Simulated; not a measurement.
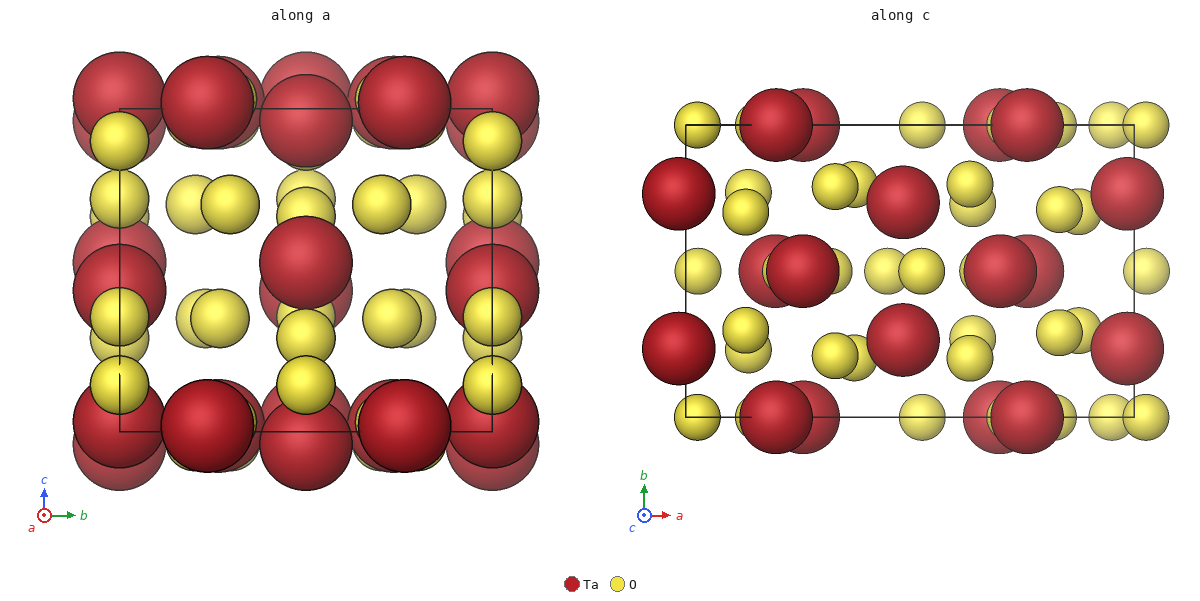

Drawn in the spheres-only manner and seen along the a axis and along the c axis. The conventional unit cell is drawn as a box. Some atoms of the next cells are drawn as well.

Ta2O5, space group Cm (No. 8), a = 12.41 Å, b = 6.83 Å, c = 7.01 Å, α = 90.00°, β = 122.35°, γ = 90.00°.

The calculation used DFT PBEsol, scalar-relativistic, plane waves, PAW, with plane waves up to 420 eV, k-points about 0.27 Å⁻¹ apart, Gaussian smearing of 0.02 eV, no spin polarisation.

What is the electronic character?

Answer. An insulator at this level, with a gap of 3.36 eV on the k-mesh (the true edges may lie between mesh points, so the gap can be somewhat smaller).

Starting structure: a structure listed in the Materials Project. It was relaxed at fixed volume with DFT PBEsol, scalar-relativistic, plane waves, PAW.

At this level of theory the run's own cell isn't at rest (compressed, at 10 GPa), so its distances can differ from those at equilibrium, the more so the softer the solid.

Run time: the PBEsol fixed-volume relaxation behind this (21 atoms in its input) took 4.4 min of wall time on 4 threads of Intel Xeon at 2.5 GHz (Skylake/Cascade Lake), with a peak memory of 1.1 GiB. The host was shared, and the program was a development build.
